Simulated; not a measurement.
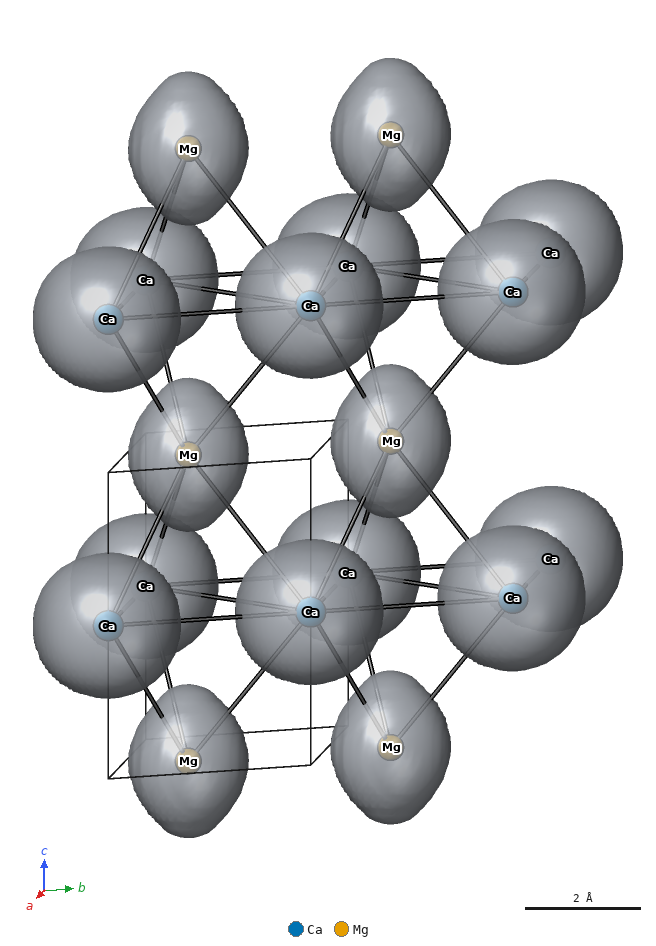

Figure. CaMg. Isosurface of the valence electron density at 0.1 e/Å³ (grey), seen slightly off an axis. Sticks mark near contacts.

Space group P-6m2; a structure from a database of computed crystals, not necessarily the ambient phase.

The calculation used DFT PBEsol, scalar-relativistic, plane waves, PAW.

**Which contacts does the surface bridge?**

At this value the density breaks into separate islands; it holds about 85 % of the electrons treated as valence (semicore included). It bridges none of the near contacts. It is pinched off along the shortest Ca–Mg (3.48 Å) and Ca–Ca (3.75 Å) contacts. On the grid the lowest density along these lines, outside the cores, is 0.07 e/Å³ (Ca–Mg, 3.48 Å) and 0.06 e/Å³ (Ca–Ca, 3.75 Å).

**Does the calculation give a band gap?**

It is gapless in this calculation (a metal or semimetal).

Timing: the PBEsol single point behind this (2 atoms in its input) took 19 s (wall time) on one thread of Arm Neoverse V2, with a peak memory of 0.45 GiB. The host was shared, and the program was a development build.
